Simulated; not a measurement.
Below: the site moment of Sr2FeO4, space group I4/mmm.

Level of theory: LDA with U = 4.5 eV on Fe d; plane-wave spin-polarised DFT, collinear, default PAW files, self-consistent single point. Run with cutoff 420 eV, 12×12×12 k-mesh, Fermi-Dirac occupations, smearing width 0.02 eV, initial order ferro +, supercell matrix ([1, 0, 0], [0, 1, 0], [0, 0, 1]), start orbitals atoms, PAW set soft 2, starting moments 0 0 4 0 0 0 0 μB. The run is spin-polarised, with a total moment of 4.00 μB a cell. The program's warnings: filled band counts differ across k points. Functional: LDA with U = 4.5 eV on Fe d. The state is ferromagnetic and need not be the lowest. The cell is a computed entry of a database, at its computed volume; whether it is the phase that this substance takes at low temperature was not checked, so the results belong to this structure alone.

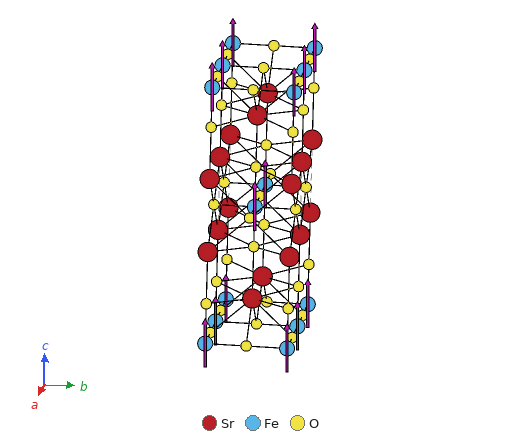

Site moment as arrows, the longest 3.33 μB. Up and down stand for the sign. Arrows give size and sign along the axis of quantisation, drawn up and down the page. 2×1×1 conventional cells are drawn. Some periodic images of atoms are drawn too.

**Question.** What are the main numbers here, and why do they look so?

The site moments add up to 3.59 μB, near the cell's 4.00 μB; the rest lies between the atoms. Symmetry leaves 4 kinds of site among the 7 atoms, and equivalent atoms carry values of equal size. Of the site moment by atom, the largest in size is 3.33 μB, on Fe3.

Measured cost: 2.7 min on 4 threads of AMD EPYC 9R14 (Zen 4), shared host (SCF, LDA+U, spin-polarised, Sr2FeO4, 7 atoms, k-mesh 12×12×12, cutoff 420 eV).

[Hosts, paths, dates, database ids (printed as entryN), source tags and the programs' standing remarks are cut or masked in the printed files.]

[Where a cell is said to come from a database of computed structures, the database is the Materials Project.]
